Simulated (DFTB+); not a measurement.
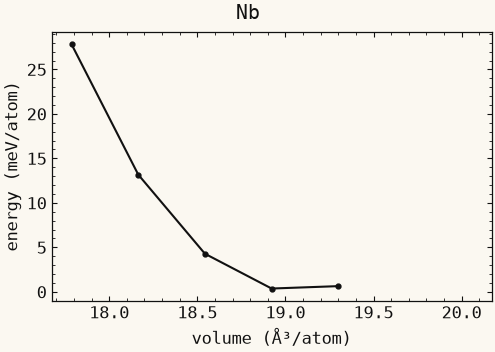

Plotted: energy against volume for Nb, space group Fm-3m (No. 225).

Cell as given: a = 2.991 Å, b = 2.991 Å, c = 2.991 Å, α = 60.00°, β = 60.00°, γ = 60.00°; 1 atom.

Method: tight-binding or semiempirical theory, no spin polarisation; energies at scaled volumes of the given cell, shape and fractions fixed, counted from the fit's minimum, third-order Birch-Murnaghan fit (DFTB+ 25.1). Level: GFN1-xTB.

```tsv
setting	value
k mesh	7×7×7
occupations	Fermi–Dirac
smearing width	0.05 eV
potentials	the method's own minimal valence basis
```

The points at volume 19.68 Å³/atom and 20.06 Å³/atom are left out of the plot. What values does the calculation give there?

```
volume (Å³/atom)  energy (meV/atom)
           19.68               4.57
           20.06              11.57
```

Keep in mind: coarse k mesh; older periodic electrostatics.

Run time: the DFTB+ run behind this needed 9 s of wall time on one thread of Intel Xeon Platinum 8375C (Ice Lake). The host was shared with other jobs.
